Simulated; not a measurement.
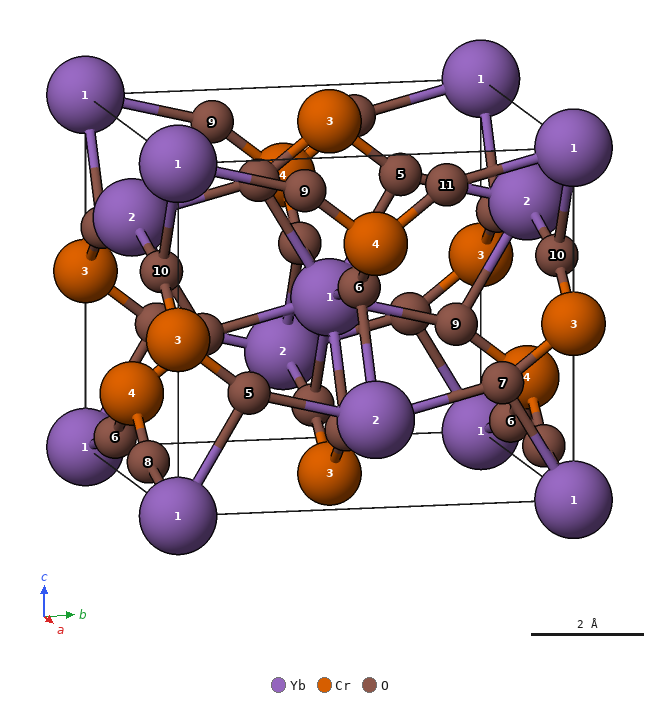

*The structure as given in the input (ball-and-stick view of the cell 2 times as large as that of the calculation, set on its symmetry axes, seen slightly off an axis; atoms are numbered from 1 in the order of the input). An atom can appear more than once, as a periodic image.*

**Run report: YbCrO4, geometry relaxation (part 1 of 3)**

- system: YbCrO4 (I4₁/amd, 12 atoms in the cell)
- method: DFT PBE+U, scalar-relativistic, plane waves, PAW, Ueff = 6 eV on Yb f; Ueff = 5 eV on Cr d; Ueff = 7 eV on O p, spin-polarised

The structure derives from an entry of the Crystallography Open Database. It belongs to a series of runs on one base structure; here: started with a moment on Ce or Yb. Figures and captions count atoms from 1; the log counts them from 0 in places.

### The input
```yaml
crystal:
  lattice:
    - [-3.6434971416, 3.6434971416, 3.2082138161]
    - [3.6434971416, -3.6434971416, 3.2082138161]
    - [3.6434971416, 3.6434971416, -3.2082138161]
  atoms:
    - { symbol: Yb, position: [0.0, 0.0, 0.0], spin: -1.09 }
    - { symbol: Yb, position: [0.75, 0.25, 0.5], spin: -1.09 }
    - { symbol: Cr, position: [0.5, 0.5, 0.0], spin: 0.96 }
    - { symbol: Cr, position: [0.25, 0.75, 0.5], spin: 0.96 }
    - { symbol: O, position: [0.5203624389, 0.3407790597, 0.1795833792] }
    - { symbol: O, position: [0.0907790597, 0.4111956805, 0.3204166208] }
    - { symbol: O, position: [0.1611956805, 0.3407790597, 0.8204166208] }
    - { symbol: O, position: [0.0907790597, 0.7703624389, 0.6795833792] }
    - { symbol: O, position: [0.2296375611, 0.9092209403, 0.3204166208] }
    - { symbol: O, position: [0.6592209403, 0.4796375611, 0.8204166208] }
    - { symbol: O, position: [0.5888043195, 0.9092209403, 0.6795833792] }
    - { symbol: O, position: [0.6592209403, 0.8388043195, 0.1795833792] }
basis:
  ecutwfc: 420
kpoints:
  mp_grid: { grid: [4, 4, 4] }
hamiltonian:
  xc: pbe
  hubbard:
    sites:
      - { species: Yb, l: f, u_eff: 6.0 }
      - { species: Cr, l: d, u_eff: 5.0 }
      - { species: O, l: p, u_eff: 7.0 }
scf:
  occupations: { method: gaussian, width: 0.1 }
output:
  forces: true
  stress: true
  eigenvalues: true
  populations: true
  hubbard: { sites: [{ species: Yb, l: f }] }
magnetization:
  spin_polarized: true
relax:
  adjacent_minimum: "off"
  f_tol: 0.05
  max_steps: 80
  cell: { stress_tol: 0.5 }
```

Launch command:
```bash
dft run input.yaml --threads 8 --pin off --max-ram 14336MiB --backend cpu --events-out ev --progress --plain --runs-dir out
```

### What the program printed
```
Warning: where an SCF of this run starts from atoms to list the orders of its open shells, Yb (sites 0, 1, from 0) starts with -0.44 μB on its 4f shell and -0.44 μB on its 5d shell, in the place of the -1.09 μB that the deck gives it: its open shells can hold no more by Hund's first rule. To start from spheres of the given moment, type scf.initial_density.shell_occupations: []
Yb: projections on atomic orbitals take those of the free atom [Kr 4d10] 4f14 5s2 5p6 5d0 6s2, of charge +0.00 (hamiltonian.pseudopotentials.projection_atoms); the dataset's partial waves leave at most 1.5e-4 of an orbital's norm unspanned inside its sphere
Cr: projections on atomic orbitals take those of the free atom [Ne] 3s2 3p6 3d5 4s1, of charge +0.00 (hamiltonian.pseudopotentials.projection_atoms); the dataset's partial waves leave at most 7.0e-7 of an orbital's norm unspanned inside its sphere
O: projections on atomic orbitals take those of the free atom [He] 2s2 2p4, of charge +0.00 (hamiltonian.pseudopotentials.projection_atoms); the dataset's partial waves leave at most 1.9e-8 of an orbital's norm unspanned inside its sphere
Engine: dft, aarch64-unknown-linux-gnu
Pseudopotentials: kind: paw
Pseudopotential: Yb, paw, valence charge 24, recommended cutoff 420 eV (normal), Yb.paw
Pseudopotential: Cr, paw, valence charge 14, recommended cutoff 420 eV (normal), Cr.paw
Pseudopotential: O, paw, valence charge 6, recommended cutoff 420 eV (normal), O.paw
Functional definition: PBE
  parameter kappa = 0.804
  parameter beta = 0.06672455060314922
  exchange = pbe_x(kappa = kappa, mu = beta*pi^2/3)
  correlation = pbe_c(beta = beta)
Crystal: 12 atoms, lattice volume = 170.357 Å³
Basis set: ecut = 420 eV, 3307 PW (Γ), exchange–correlation on 90×90×90 points (8 copies of the dense FFT grid, shifted against one another)
Bands: 77, of which v1, the nominal top of the filled ones, is band 62 counted from 1 (61 counted from 0)
Symmetry: 16 space group operations
Space group: I41/amd (ITA 141), of the structure as read, at distance tolerance 5.5e-5 Å
Magnetic group: BNS 141.551 (UNI 1211), of the structure as read, at distance tolerance 5.5e-5 Å
k-points: 13 of 64
Non-local potential: Yb, projectors of the file, l = 0: 3, l = 1: 2, l = 2: 2, l = 3: 3
Non-local potential: Cr, projectors of the file, l = 0: 3, l = 1: 2, l = 2: 3, l = 3: 1
Non-local potential: O, projectors of the file, l = 0: 2, l = 1: 2, l = 2: 1
PAW form: soft (Blöchl's): semilocal exchange-correlation on the pseudo side does not see the compensation charge
PAW one-centre angular grid: Yb, 590 points (default); XC on 64 Gauss nodes
PAW one-centre angular grid: Cr, 590 points (default); XC on 64 Gauss nodes
PAW one-centre angular grid: O, 110 points (default); XC on 64 Gauss nodes
Initial density: superposition of atomic densities (chi_scale 0.1, normalization cell, long waves kept (reshape's long-wave potential 0.22 eV rms))
Starting moments: Σ|m| = 4.1 μB on 4 of 12 sites
Initial wavefunctions: pseudopotential atomic-orbital guess
Functional: x = pbe(κ = 0.804, μ = 0.2195149727645171), c = pbe(β = 0.06672455060314922)
SCF iter   1: F=—  HF=-38863.248252 eV  |F-HF|=—  |Δ(HF+E_count)|=         —  Δρ=1.00e-1 (↑1.00e-1 ↓9.46e-2)  dr2=6.68e1  dr2_m=3.88e-1  M=-0.000 μB ∫|m|=3.484 μB  β_m=0.30  ethr=3.10e-3  ⟨swp⟩=6.7  Hψ=8550  notcnv=0
Mixer restart at iter 1: flushing history
preconditioner: auto → Kerker (q_TF=auto, 2.588 Å⁻¹)  [metal: Δε(μ)=0.061 eV  Ē_g=11.472 eV  σ=0.100 eV  W_gap=0.32  n_scr=46 (ndim 8)  ℏωp=29.0 eV  f_vac=0.039  D(μ)=15.54/eV (n_scr^D=184)]
spin=Collinear: Kerker preconditioning applied to the charge; magnetization (m = ρ↑ − ρ↓) channel mixes plain (no charge-response kernel on spin).
SCF iter   2: F=—  HF=-38858.597261 eV  |F-HF|=—  |Δ(HF+E_count)|=    4.65e0  Δρ=4.85e-2 (↑4.85e-2 ↓4.02e-2)  dr2=2.16e1  dr2_m=3.95e-1  M=-0.000 μB ∫|m|=3.903 μB  β_m=0.38  ethr=3.10e-3  ⟨swp⟩=5.0  Hψ=4776  notcnv=0  defer=206
SCF iter   3: F=—  HF=-38856.451270 eV  |F-HF|=—  |Δ(HF+E_count)|=    2.15e0  Δρ=3.85e-2 (↑3.85e-2 ↓3.02e-2)  dr2=1.26e1  dr2_m=2.91e-1  M=-0.000 μB ∫|m|=4.256 μB  β_m=0.51  ethr=3.10e-3  ⟨swp⟩=3.0  Hψ=3683  notcnv=0  defer=206
SCF iter   4: F=—  HF=-38856.249785 eV  |F-HF|=—  |Δ(HF+E_count)|=   2.01e-1  Δρ=2.23e-2 (↑2.23e-2 ↓1.44e-2)  dr2=3.53e0  dr2_m=2.07e-1  M=-0.000 μB ∫|m|=5.077 μB  β_m=0.63  ethr=3.10e-3  ⟨swp⟩=4.3  Hψ=4311  notcnv=0  defer=191
SCF iter   5: F=—  HF=-38855.741646 eV  |F-HF|=—  |Δ(HF+E_count)|=   5.08e-1  Δρ=8.72e-3 (↑8.72e-3 ↓8.42e-3)  dr2=5.55e-1  dr2_m=2.42e-3  M=0.000 μB ∫|m|=5.333 μB  β_m=0.76  ethr=2.85e-3  ⟨swp⟩=3.9  Hψ=4326  notcnv=0  defer=177
SCF iter   6: F=—  HF=-38855.842463 eV  |F-HF|=—  |Δ(HF+E_count)|=   1.01e-1  Δρ=6.87e-3 (↑6.87e-3 ↓4.19e-3)  dr2=4.66e-1  dr2_m=6.01e-3  M=0.000 μB ∫|m|=5.352 μB  β_m=0.73  ethr=4.47e-4  ⟨swp⟩=3.2  Hψ=4057  notcnv=0  defer=247
SCF iter   7: F=—  HF=-38855.766679 eV  |F-HF|=—  |Δ(HF+E_count)|=   7.58e-2  Δρ=3.87e-3 (↑3.87e-3 ↓3.60e-3)  dr2=1.10e-1  dr2_m=3.96e-4  M=-0.000 μB ∫|m|=5.286 μB  β_m=0.65  ethr=3.76e-4  ⟨swp⟩=3.1  Hψ=3868  notcnv=0  defer=247
SCF iter   8: F=—  HF=-38855.728586 eV  |F-HF|=—  |Δ(HF+E_count)|=   3.81e-2  Δρ=1.62e-3 (↑1.62e-3 ↓1.02e-3)  dr2=1.72e-2  dr2_m=6.09e-4  M=-0.000 μB ∫|m|=5.317 μB  β_m=0.83  ethr=8.88e-5  ⟨swp⟩=2.4  Hψ=3703  notcnv=0  defer=175
SCF iter   9: F=—  HF=-38855.736965 eV  |F-HF|=—  |Δ(HF+E_count)|=   8.38e-3  Δρ=5.68e-4 (↑4.76e-4 ↓5.68e-4)  dr2=2.71e-3  dr2_m=2.04e-5  M=-0.000 μB ∫|m|=5.298 μB  β_m=0.91  ethr=1.39e-5  ⟨swp⟩=2.0  Hψ=3568  notcnv=0  defer=175
Mixer restart at iter 9: flushing history
SCF iter  10: F=—  HF=-38849.848096 eV  |F-HF|=—  |Δ(HF+E_count)|=         —  Δρ=4.59e-3 (↑4.59e-3 ↓1.95e-3)  dr2=7.67e-3  dr2_m=1.38e-2  M=0.000 μB ∫|m|=5.130 μB  β_m=1.00  ethr=2.18e-6  ⟨swp⟩=3.6  Hψ=4514  notcnv=0  defer=175
Mixer restart at iter 10: flushing history
SCF iter  11: F=—  HF=-38855.720074 eV  |F-HF|=—  |Δ(HF+E_count)|=    5.87e0  Δρ=1.65e-3 (↑1.65e-3 ↓5.22e-4)  dr2=2.94e-3  dr2_m=8.77e-4  M=-0.000 μB ∫|m|=5.101 μB  β_m=0.91  ethr=4.03e-5  ⟨swp⟩=2.8  Hψ=3322  notcnv=0  defer=216
SCF iter  12: F=—  HF=-38855.735145 eV  |F-HF|=—  |Δ(HF+E_count)|=   1.51e-2  Δρ=1.84e-3 (↑1.84e-3 ↓9.37e-4)  dr2=1.08e-2  dr2_m=5.96e-4  M=-0.000 μB ∫|m|=5.135 μB  β_m=0.91  ethr=2.37e-6  ⟨swp⟩=3.0  Hψ=4460  notcnv=0  defer=175
SCF iter  13: F=—  HF=-38863.778721 eV  |F-HF|=—  |Δ(HF+E_count)|=         —  Δρ=4.87e-2 (↑4.87e-2 ↓7.01e-3)  dr2=9.95e-1  dr2_m=1.10e0  M=-0.000 μB ∫|m|=4.569 μB  β_m=1.00  ethr=2.37e-6  ⟨swp⟩=3.0  Hψ=4572  notcnv=0  defer=175
Mixer restart at iter 13: flushing history
SCF iter  14: F=—  HF=-38855.435644 eV  |F-HF|=—  |Δ(HF+E_count)|=    8.34e0  Δρ=4.69e-3 (↑4.69e-3 ↓2.59e-3)  dr2=4.08e-2  dr2_m=6.97e-3  M=-0.000 μB ∫|m|=4.641 μB  β_m=0.91  ethr=4.03e-5  ⟨swp⟩=4.5  Hψ=5410  notcnv=0  defer=176
SCF iter  15: F=—  HF=-38855.454988 eV  |F-HF|=—  |Δ(HF+E_count)|=   1.93e-2  Δρ=1.89e-3 (↑1.89e-3 ↓1.37e-3)  dr2=1.34e-2  dr2_m=1.44e-3  M=-0.000 μB ∫|m|=4.690 μB  β_m=0.96  ethr=3.29e-5  ⟨swp⟩=2.2  Hψ=3967  notcnv=0  defer=179
SCF iter  16: F=—  HF=-38864.668090 eV  |F-HF|=—  |Δ(HF+E_count)|=         —  Δρ=4.92e-2 (↑4.92e-2 ↓6.66e-3)  dr2=9.92e-1  dr2_m=1.11e0  M=0.000 μB ∫|m|=4.400 μB  β_m=1.00  ethr=1.08e-5  ⟨swp⟩=2.0  Hψ=3819  notcnv=0  defer=182
Mixer restart at iter 16: flushing history
SCF iter  17: F=—  HF=-38855.668081 eV  |F-HF|=—  |Δ(HF+E_count)|=    9.00e0  Δρ=5.12e-3 (↑5.12e-3 ↓2.69e-3)  dr2=3.88e-2  dr2_m=8.81e-3  M=-0.000 μB ∫|m|=4.505 μB  β_m=0.96  ethr=4.03e-5  ⟨swp⟩=4.1  Hψ=5311  notcnv=0  defer=218
SCF iter  18: F=—  HF=-38855.712480 eV  |F-HF|=—  |Δ(HF+E_count)|=   4.44e-2  Δρ=3.49e-3 (↑3.49e-3 ↓1.70e-3)  dr2=2.67e-2  dr2_m=4.84e-3  M=-0.000 μB ∫|m|=4.592 μB  β_m=0.96  ethr=3.13e-5  ⟨swp⟩=2.8  Hψ=4212  notcnv=0  defer=212
SCF iter  19: F=—  HF=-38864.293784 eV  |F-HF|=—  |Δ(HF+E_count)|=         —  Δρ=4.91e-2 (↑4.91e-2 ↓6.02e-3)  dr2=1.01e0  dr2_m=1.10e0  M=-0.000 μB ∫|m|=4.471 μB  β_m=1.00  ethr=2.15e-5  ⟨swp⟩=3.0  Hψ=4470  notcnv=0  defer=179
Mixer restart at iter 19: flushing history
SCF iter  20: F=—  HF=-38855.607653 eV  |F-HF|=—  |Δ(HF+E_count)|=    8.69e0  Δρ=8.61e-3 (↑8.61e-3 ↓4.45e-3)  dr2=1.88e-1  dr2_m=9.82e-3  M=-0.000 μB ∫|m|=4.438 μB  β_m=0.96  ethr=4.03e-5  ⟨swp⟩=4.0  Hψ=5709  notcnv=0  defer=180
SCF iter  21: F=—  HF=-38856.294674 eV  |F-HF|=—  |Δ(HF+E_count)|=   6.87e-1  Δρ=1.26e-2 (↑1.26e-2 ↓8.33e-3)  dr2=5.24e-1  dr2_m=1.14e-2  M=0.000 μB ∫|m|=4.652 μB  β_m=0.61  ethr=4.03e-5  ⟨swp⟩=5.3  Hψ=7348  notcnv=0  defer=183  recentre
SCF iter  22: F=—  HF=-38855.451761 eV  |F-HF|=—  |Δ(HF+E_count)|=   8.43e-1  Δρ=2.08e-3 (↑2.08e-3 ↓1.33e-3)  dr2=7.72e-3  dr2_m=2.03e-3  M=-0.000 μB ∫|m|=4.574 μB  β_m=0.82  ethr=4.03e-5  ⟨swp⟩=4.9  Hψ=5966  notcnv=0  defer=258
SCF iter  23: F=—  HF=-38855.460064 eV  |F-HF|=—  |Δ(HF+E_count)|=   8.30e-3  Δρ=1.71e-3 (↑1.71e-3 ↓4.14e-4)  dr2=6.18e-3  dr2_m=1.34e-3  M=-0.000 μB ∫|m|=4.681 μB  β_m=0.91  ethr=6.23e-6  ⟨swp⟩=2.6  Hψ=3938  notcnv=0  defer=180
SCF iter  24: F=—  HF=-38855.465089 eV  |F-HF|=—  |Δ(HF+E_count)|=   5.02e-3  Δρ=1.67e-3 (↑1.07e-3 ↓1.67e-3)  dr2=1.12e-2  dr2_m=4.15e-4  M=-0.000 μB ∫|m|=4.736 μB  β_m=0.81  ethr=4.99e-6  ⟨swp⟩=2.0  Hψ=3694  notcnv=0  defer=180
SCF iter  25: F=—  HF=-38855.464604 eV  |F-HF|=—  |Δ(HF+E_count)|=   4.85e-4  Δρ=5.65e-4 (↑5.65e-4 ↓2.74e-4)  dr2=6.79e-4  dr2_m=2.01e-4  M=-0.000 μB ∫|m|=4.795 μB  β_m=0.90  ethr=4.99e-6  ⟨swp⟩=2.0  Hψ=3686  notcnv=0  defer=180
SCF iter  26: F=—  HF=-38855.464969 eV  |F-HF|=—  |Δ(HF+E_count)|=   3.64e-4  Δρ=3.19e-4 (↑3.19e-4 ↓2.30e-4)  dr2=1.72e-4  dr2_m=6.85e-5  M=-0.000 μB ∫|m|=4.822 μB  β_m=0.95  ethr=5.48e-7  ⟨swp⟩=2.0  Hψ=3506  notcnv=0  defer=180
SCF iter  27: F=—  HF=-38855.465242 eV  |F-HF|=—  |Δ(HF+E_count)|=   2.73e-4  Δρ=2.18e-4 (↑2.18e-4 ↓8.16e-5)  dr2=6.02e-5  dr2_m=2.79e-5  M=-0.000 μB ∫|m|=4.841 μB  β_m=0.98  ethr=1.39e-7  ⟨swp⟩=2.0  Hψ=3614  notcnv=0  defer=180
SCF iter  28: F=—  HF=-38855.465333 eV  |F-HF|=—  |Δ(HF+E_count)|=   9.08e-5  Δρ=9.02e-5 (↑9.02e-5 ↓6.03e-5)  dr2=2.12e-5  dr2_m=6.90e-6  M=-0.000 μB ∫|m|=4.853 μB  β_m=0.99  ethr=4.85e-8  ⟨swp⟩=2.0  Hψ=3588  notcnv=0  defer=180
SCF iter  29: F=—  HF=-38855.465342 eV  |F-HF|=—  |Δ(HF+E_count)|=   9.76e-6  Δρ=3.03e-5 (↑2.92e-5 ↓3.03e-5)  dr2=2.36e-6  dr2_m=1.02e-6  M=-0.000 μB ∫|m|=4.862 μB  β_m=0.99  ethr=1.71e-8  ⟨swp⟩=2.9  Hψ=3834  notcnv=0  defer=180
SCF iter  30: F=—  HF=-38866.068549 eV  |F-HF|=—  |Δ(HF+E_count)|=         —  Δρ=4.95e-2 (↑4.95e-2 ↓4.31e-3)  dr2=1.17e0  dr2_m=1.06e0  M=-0.000 μB ∫|m|=4.595 μB  β_m=1.00  ethr=1.91e-9  ⟨swp⟩=2.0  Hψ=3573  notcnv=0  defer=180
Mixer restart at iter 30: flushing history
SCF iter  31: F=—  HF=-38855.701110 eV  |F-HF|=—  |Δ(HF+E_count)|=    1.04e1  Δρ=1.07e-2 (↑1.07e-2 ↓4.49e-3)  dr2=2.07e-1  dr2_m=2.67e-2  M=-0.000 μB ∫|m|=4.873 μB  β_m=0.99  ethr=4.03e-5  ⟨swp⟩=4.2  Hψ=5636  notcnv=0  defer=180
SCF iter  32: F=—  HF=-38856.431641 eV  |F-HF|=—  |Δ(HF+E_count)|=   7.31e-1  Δρ=1.67e-2 (↑1.67e-2 ↓8.14e-3)  dr2=8.12e-1  dr2_m=3.26e-2  M=-0.000 μB ∫|m|=4.709 μB  β_m=0.66  ethr=4.03e-5  ⟨swp⟩=4.7  Hψ=6527  notcnv=0  defer=173  recentre
SCF iter  33: F=—  HF=-38855.586115 eV  |F-HF|=—  |Δ(HF+E_count)|=   8.46e-1  Δρ=4.71e-3 (↑4.71e-3 ↓1.15e-3)  dr2=3.72e-2  dr2_m=7.53e-3  M=-0.000 μB ∫|m|=4.934 μB  β_m=0.83  ethr=4.03e-5  ⟨swp⟩=4.6  Hψ=6551  notcnv=0  defer=173
SCF iter  34: F=—  HF=-38855.621532 eV  |F-HF|=—  |Δ(HF+E_count)|=   3.54e-2  Δρ=4.03e-3 (↑4.03e-3 ↓3.11e-3)  dr2=6.16e-2  dr2_m=4.15e-3  M=0.000 μB ∫|m|=5.076 μB  β_m=0.82  ethr=3.00e-5  ⟨swp⟩=2.0  Hψ=4036  notcnv=0  defer=177
SCF iter  35: F=—  HF=-38855.639954 eV  |F-HF|=—  |Δ(HF+E_count)|=   1.84e-2  Δρ=4.11e-3 (↑4.11e-3 ↓1.20e-3)  dr2=5.45e-2  dr2_m=4.02e-3  M=-0.000 μB ∫|m|=5.197 μB  β_m=0.51  ethr=3.00e-5  ⟨swp⟩=2.0  Hψ=3739  notcnv=0  defer=176
SCF iter  36: F=—  HF=-38855.642105 eV  |F-HF|=—  |Δ(HF+E_count)|=   2.15e-3  Δρ=9.39e-4 (↑9.39e-4 ↓5.87e-4)  dr2=1.80e-3  dr2_m=2.59e-4  M=-0.000 μB ∫|m|=5.244 μB  β_m=0.72  ethr=3.00e-5  ⟨swp⟩=2.1  Hψ=3983  notcnv=0  defer=178
SCF iter  37: F=—  HF=-38855.644133 eV  |F-HF|=—  |Δ(HF+E_count)|=   2.03e-3  Δρ=8.83e-4 (↑8.83e-4 ↓2.86e-4)  dr2=2.13e-3  dr2_m=4.18e-4  M=-0.000 μB ∫|m|=5.242 μB  β_m=0.86  ethr=1.45e-6  ⟨swp⟩=2.2  Hψ=3765  notcnv=0  defer=178
SCF iter  38: F=—  HF=-38855.644948 eV  |F-HF|=—  |Δ(HF+E_count)|=   8.15e-4  Δρ=4.13e-4 (↑4.13e-4 ↓1.70e-4)  dr2=3.22e-4  dr2_m=9.19e-5  M=-0.000 μB ∫|m|=5.278 μB  β_m=0.93  ethr=1.45e-6  ⟨swp⟩=2.0  Hψ=3549  notcnv=0  defer=178
SCF iter  39: F=—  HF=-38855.644913 eV  |F-HF|=—  |Δ(HF+E_count)|=   3.53e-5  Δρ=3.58e-4 (↑3.58e-4 ↓7.76e-5)  dr2=1.55e-4  dr2_m=5.81e-5  M=-0.000 μB ∫|m|=5.313 μB  β_m=0.97  ethr=2.59e-7  ⟨swp⟩=2.2  Hψ=3664  notcnv=0  defer=178
SCF iter  40: F=—  HF=-38855.645277 eV  |F-HF|=—  |Δ(HF+E_count)|=   3.64e-4  Δρ=1.22e-4 (↑1.22e-4 ↓8.90e-5)  dr2=1.96e-5  dr2_m=9.71e-6  M=-0.000 μB ∫|m|=5.333 μB  β_m=0.93  ethr=1.25e-7  ⟨swp⟩=2.0  Hψ=3576  notcnv=0  defer=176
SCF iter  41: F=—  HF=-38855.645290 eV  |F-HF|=—  |Δ(HF+E_count)|=   1.33e-5  Δρ=7.42e-5 (↑7.42e-5 ↓3.64e-5)  dr2=6.44e-6  dr2_m=4.12e-6  M=-0.000 μB ∫|m|=5.350 μB  β_m=0.82  ethr=1.58e-8  ⟨swp⟩=2.0  Hψ=3598  notcnv=0  defer=176
SCF iter  42: F=—  HF=-38855.645313 eV  |F-HF|=—  |Δ(HF+E_count)|=         —  Δρ=2.63e-5 (↑2.63e-5 ↓2.41e-5)  dr2=1.41e-6  dr2_m=7.99e-7  M=-0.000 μB ∫|m|=5.358 μB  β_m=1.00  ethr=5.20e-9  ⟨swp⟩=2.0  Hψ=3592  notcnv=0  defer=176
Mixer restart at iter 42: flushing history
SCF iter  43: F=—  HF=-38850.741221 eV  |F-HF|=—  |Δ(HF+E_count)|=         —  Δρ=3.22e-2 (↑3.22e-2 ↓5.99e-4)  dr2=1.81e0  dr2_m=4.17e-1  M=0.000 μB ∫|m|=4.656 μB  ethr=4.03e-5  ⟨swp⟩=2.0  Hψ=2294  notcnv=0  defer=176
Mixer restart at iter 43: flushing history
SCF iter  44: F=—  HF=-38855.645312 eV  |F-HF|=—  |Δ(HF+E_count)|=         —  Δρ=2.52e-5 (↑2.52e-5 ↓1.98e-5)  dr2=1.38e-6  dr2_m=6.06e-7  M=-0.000 μB ∫|m|=5.358 μB  β_m=0.82  ethr=1.14e-9  ⟨swp⟩=3.8  Hψ=5626  notcnv=0  defer=169
SCF iter  45: F=—  HF=-38855.645314 eV  |F-HF|=—  |Δ(HF+E_count)|=   2.12e-6  Δρ=1.31e-5 (↑1.17e-5 ↓1.31e-5)  dr2=6.46e-7  dr2_m=1.64e-7  M=-0.000 μB ∫|m|=5.359 μB  β_m=0.91  ethr=1.11e-9  ⟨swp⟩=2.3  Hψ=3640  notcnv=0  defer=169
SCF iter  46: F=—  HF=-38855.645315 eV  |F-HF|=—  |Δ(HF+E_count)|=         —  Δρ=1.37e-5 (↑1.37e-5 ↓8.61e-6)  dr2=3.23e-7  dr2_m=1.51e-7  M=-0.000 μB ∫|m|=5.360 μB  β_m=1.00  ethr=5.21e-10  ⟨swp⟩=2.0  Hψ=3444  notcnv=0  defer=169
Mixer restart at iter 46: flushing history
SCF iter  47: F=—  HF=-38854.563385 eV  |F-HF|=—  |Δ(HF+E_count)|=         —  Δρ=1.34e-2 (↑1.34e-2 ↓4.83e-5)  dr2=2.22e-1  dr2_m=6.99e-2  M=0.000 μB ∫|m|=5.612 μB  ethr=4.03e-5  ⟨swp⟩=1.8  Hψ=2695  notcnv=0  defer=169
Mixer restart at iter 47: flushing history
SCF iter  48: F=—  HF=-38855.645315 eV  |F-HF|=—  |Δ(HF+E_count)|=         —  Δρ=1.74e-5 (↑1.74e-5 ↓5.32e-6)  dr2=6.69e-7  dr2_m=1.07e-7  M=-0.000 μB ∫|m|=5.360 μB  β_m=0.91  ethr=2.60e-10  ⟨swp⟩=4.2  Hψ=5547  notcnv=0  defer=165
```

Timing: the PBE+U cell relaxation behind this (12 atoms in its input) needed 67 s of wall time on 8 threads of Arm Neoverse V1, with a peak memory of 1.3 GiB. The host was shared, and the program was a development build.
